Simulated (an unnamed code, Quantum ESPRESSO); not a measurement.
## Cs: heat capacity C_V against temperature, fitted and tested on a withheld row

This is not the structure that Cs takes at ambient pressure and room temperature (bcc); it is a model or a phase of other conditions.

System: Cs, 1 Cs in the cell, space group I4/mmm. Cell as run: a = 5.151, b = 5.151, c = 5.151 Å, angles 120.0, 120.0, 90.0°, 1 atoms.

Method: DFT LDA, scalar-relativistic, plane waves, PseudoDojo norm-conserving pseudopotentials (Quantum ESPRESSO 7.5). Settings shared by all rows: cutoff 48 Ry, 8×8×8 k-mesh, Marzari-Vanderbilt occupations, smearing width 0.02 Ry, 2×2×2 q-mesh, acoustic sum rule “crystal”, DOS mesh 11×11×12. λ is 0.22 by Gaussian broadening on the dense mesh and 0.20 by the unnamed code's sums without a broadening; neither is converged in the meshes. These are harmonic frequencies at zero temperature: anharmonic shifts and linewidths and thermal expansion are left out. Spin-orbit coupling is left out, which can matter for the heavy elements here. The structure comes from a database and need not be the phase that is stable at ambient conditions. The cutoff lies under the value recommended for these files.

Harmonic thermodynamic functions per atom, summed over the density of states scaled to three modes an atom; melting is ignored.

Computed values, one withheld:

| temperature (K) | heat capacity C_V (J/mol-atom/K) |
| --- | --- |
| 0 | 0.00 |
| 50 | 23.73 |
| 100 | 24.63 |
| 200 | ? |
| 300 | 24.91 |
| 400 | 24.93 |
| 500 | 24.94 |
| 600 | 24.94 |
| 700 | 24.94 |
| 800 | 24.94 |
| 900 | 24.94 |
| 1000 | 24.94 |

Q: Choose a law, fit it, and give the withheld heat capacity C_V (temperature = 200 K).

**Law.** At high temperature the harmonic heat capacity approaches 3R as C_V = 3R (1 − Θ²/20T² + b/T⁴), a parabola in 1/T², with Θ the second-moment Debye temperature. Only rows above 0.85 × 3R are used. In symbols, C_V = c0 + c1 w + c2 w², w = 10⁴/T², with heat capacity C_V in J/mol-atom/K.

**Fit.** Least squares on 10 rows gives c0 = 24.947, c1 = -0.32085 and c2 = 0.0041504.

| temperature (K) | w | computed | fit | computed − fit |
| --- | --- | --- | --- | --- |
| 50 | 4 | 23.73 | 23.730 | 0.000 |
| 100 | 1 | 24.63 | 24.630 | 0.000 |
| 300 | 0.11111 | 24.91 | 24.911 | -0.001 |
| 400 | 0.0625 | 24.93 | 24.927 | 0.003 |
| 500 | 0.04 | 24.94 | 24.934 | 0.006 |
| 600 | 0.027778 | 24.94 | 24.938 | 0.002 |
| 700 | 0.020408 | 24.94 | 24.940 | 0.000 |
| 800 | 0.015625 | 24.94 | 24.942 | -0.002 |
| 900 | 0.012346 | 24.94 | 24.943 | -0.003 |
| 1000 | 0.01 | 24.94 | 24.944 | -0.004 |

The intercept, 24.95, stands against 3R = 24.94 J/(mol K). From the linear term, Θ = √(−20 × 10⁴ c1 / c0) = 50.7 K.

**Prediction.** At temperature = 200 K, w = 0.25, so the law predicts 24.867 J/mol-atom/K. The computed value is 24.87 J/mol-atom/K, within one unit of its last digit of the prediction. The row lies between fitted rows, so this is an interpolation. The miss is of the size of the rounding of the printed values.

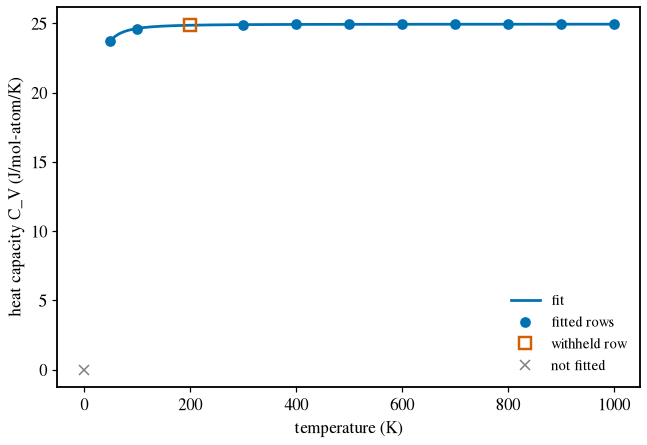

The rows, the fitted law and the withheld row.

Measured cost of this study's runs, whether or not they are used above (LDA, Cs, 1 atom, k-mesh 8×8×8, cutoff 48 Ry, q-mesh 2×2×2), on shared hosts:

| program | run | hardware | wall time |
| --- | --- | --- | --- |
| Quantum ESPRESSO's ph.x | phonons by linear response | 4 MPI ranks of Arm Neoverse V2 | 5.6 min |
| Quantum ESPRESSO's matdyn.x | phonon density of states, Eliashberg function | 1 thread of Arm Neoverse V2 | 0.89 s |

Each time is that of one step. Some steps read the files of earlier runs, which need not all be listed here.

[Hosts, paths, dates, database ids (printed as entryN), source tags and the programs' standing remarks are cut or masked in the printed files.]
